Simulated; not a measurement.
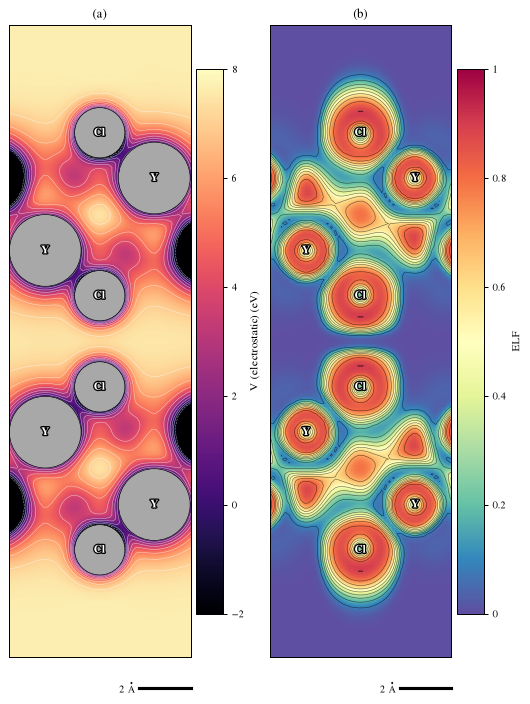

Figure. YCl (slab). (a) electrostatic potential energy of an electron; (b) electron localisation function on the (110) plane of the calculation cell, a cut from vacuum to vacuum. Grey discs cover the atomic cores in the potential map.

All numbers below come from DFT PBE+D3(BJ), scalar-relativistic, plane waves, PAW.

In a PAW calculation such maps are meaningful between the atoms, not at the nuclei.

Input file:

```
crystal:
  lattice:
    - [3.687637308, 0.0, 0.0]
    - [-1.843818654, 3.1935875887, 0.0]
    - [0.0, 0.0, 30.2242210848]
  atoms:
    - { symbol: Cl, position: [0.0, 0.0, 0.1488872116] }
    - { symbol: "Y", position: [0.3333333333, 0.6666666667, 0.2073531718] }
    - { symbol: "Y", position: [0.6666666667, 0.3333333333, 0.3009183399] }
    - { symbol: Cl, position: [0.0, 0.0, 0.3593843002] }
    - { symbol: Cl, position: [0.0, 0.0, 0.4771706276] }
    - { symbol: "Y", position: [-0.3333333333, -0.6666666667, 0.5356365878] }
    - { symbol: "Y", position: [-0.6666666667, -0.3333333333, 0.6292017559] }
    - { symbol: Cl, position: [0.0, 0.0, 0.6876677161] }
basis:
  ecutwfc: 420
kpoints:
  mp_grid: { grid: [9, 9, 1] }
hamiltonian:
  xc: pbe
  dispersion: d3bj
scf:
  occupations: { method: gaussian, width: 0.1 }
output:
  forces: true
  eigenvalues: true
  write_density: true
  write_potential: true
  elf: true
  volumetric_format: npy
efield:
  axis: 3
  dipole_correction: true
  ramp_width: 0.04
```

Launched as:

```sh
dft run input.yaml --threads 1 --pin off --max-ram 3072MiB --backend cpu --events-out ev --progress --plain --runs-dir out
```

> What does the map show?

- The plane passes through Cl and Y nuclei.
- Y–Cl (2.77 Å): the ELF peaks at about 0.85 in the valence shell of Cl, 0.8 Å from its nucleus, and is about 0.20 at the midpoint (no shared electron pair shows on this line).
- The features right at Y lie inside the PAW spheres, where the map follows smoothed inner orbitals and isn't to be read closely.
- Outside the cores the potential energy rises away from the atoms and is highest in the vacuum; its zero is arbitrary.

> Does the calculation make it a metal, or give it a gap?

It is metallic or semimetallic at this level of theory: no gap opens.

Time and hardware: the PBE+D3(BJ) single point behind this (8 atoms in its input) took 23 s of wall time on one thread of Intel Xeon Platinum 8259CL (Skylake/Cascade Lake), with a peak memory of 0.58 GiB. The host was shared, and the program was a development build.
